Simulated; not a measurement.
C3H8Ga: single-point calculation

C3H8Ga, multiplicity 2, computed with UKS B97M-V/def2-TZVPP.

The geometry comes from this level: PBE0-D4/def2-TZVP.

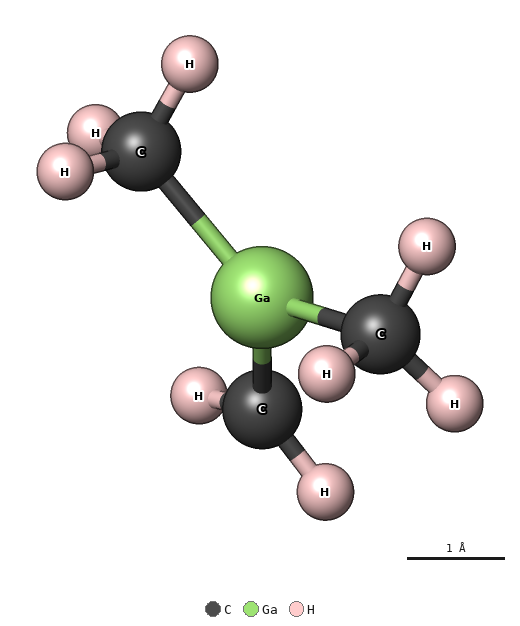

**Figure 1.** The structure as given in the input (ball-and-stick view, seen at a tilt). Sticks mark near contacts.

## Input
```yaml
crystal:
  periodic: [false, false, false]
  atoms:
    - {symbol: C, position_ang: [-0.692126, 1.530606, 0.961913]}
    - {symbol: Ga, position_ang: [0.710588, 0.632402, -0.045204]}
    - {symbol: C, position_ang: [2.102631, -0.374732, 0.922793]}
    - {symbol: C, position_ang: [0.731463, 0.772753, -2.012132]}
    - {symbol: H, position_ang: [-1.486946, 2.112106, 0.498699]}
    - {symbol: H, position_ang: [-0.764416, 1.505083, 2.047538]}
    - {symbol: H, position_ang: [2.293113, -1.339579, 0.446354]}
    - {symbol: H, position_ang: [3.044850, 0.181983, 0.900848]}
    - {symbol: H, position_ang: [1.839143, -0.546038, 1.967749]}
    - {symbol: H, position_ang: [-0.194364, 1.193101, -2.408046]}
    - {symbol: H, position_ang: [1.557120, 1.417445, -2.329424]}
    - {symbol: H, position_ang: [0.897562, -0.204349, -2.472734]}
basis:
  gaussian: {orbitals: def2-TZVPP}
magnetization: {spin_polarized: true, initial_magnetization: 1}
hamiltonian: {xc: {name: B97M-V}}
```

Machine: 4 CPU threads, shared host.

Command:
```bash
dft run in.yaml --threads 4 --pin off --events-out ev --progress --plain --max-ram 66560MiB --backend cpu
```

## The program's output
```
Functional definition: B97M-V
  name "B97M-V"
  cite "Mardirossian & Head-Gordon, J. Chem. Phys. 142, 074111 (2015) doi:10.1063/1.4907719"
  cite "Becke, J. Chem. Phys. 107, 8554 (1997) doi:10.1063/1.475007"
  cite "Vydrov & Van Voorhis, J. Chem. Phys. 133, 244103 (2010) doi:10.1063/1.3521275"
  # Of w^i u^j: cxij and so on, Table III.
  parameter cx00 = 1.000
  parameter cx01 = 1.308
  parameter cx02 = 1.901
  parameter cx10 = 0.416
  parameter cx11 = 3.070
  parameter css00 = 1.000
  parameter css02 = -1.855
  parameter css10 = -5.668
  parameter css32 = -20.497
  parameter css42 = -20.364
  parameter cos00 = 1.000
  parameter cos01 = 1.573
  parameter cos03 = -6.298
  parameter cos10 = 2.535
  parameter cos32 = -6.427
  parameter b = 6.0
  parameter c = 0.01
  gx(w, u) = cx00 + cx01*u + cx02*u^2 + (cx10 + cx11*u)*w
  gss(w, u) = css00 + css02*u^2 + css10*w + (css32*w^3 + css42*w^4)*u^2
  gos(w, u) = cos00 + cos01*u + cos03*u^3 + cos10*w + cos32*w^3*u^2
  exchange = spin_sum(e_x_unif_s*gx(b97_w, b97_u_x))
  correlation = spin_sum(e_c_pw_mod_same_spin*gss(b97_w, b97_u_same))
      + integral(e_c_pw_mod_opposite_spin*gos(b97_w_opposite, b97_u_opposite)) + vv10(b, c)
1380 factors; their error is unknown
mean field evaluation 1: about -55592.6505 eV, gradient 6.1e1 eV
mean field evaluation 2: about -55579.1110 eV, gradient 7.7e1 eV
mean field evaluation 4: about -55609.3662 eV, gradient 5.2e0 eV
mean field evaluation 8: about -55609.4495 eV, gradient 2.9e-1 eV
mean field evaluation 16: about -55609.4161 eV, gradient 8.5e-4 eV
mean field -55609.41610958 eV, -2043.6083486108 hartree, gradient 5.8e-5 eV, S^2 0.754606; 0 other end points of the search recorded, 0 dependent functions left out
reference -55609.41617691 eV, -2043.6083510853 hartree; 29, 28 occupied and 224, 225 virtual orbitals, 1380 factors
Total energy: -55609.41617691 eV, -2043.6083510853 hartree
```

## Results in brief

| quantity | value |
| --- | --- |
| outcome | converged |
| total energy | −55609.4162 eV |
| ⟨S²⟩ | 0.755 |
| SCF solution under orbital rotations | stable |
| wall time | 10 s (CPU time 36 s) |
| peak memory | 0.82 GiB |

Hardware used: 4 threads of AMD EPYC 7R13. The machine was shared, and the program was a development build.
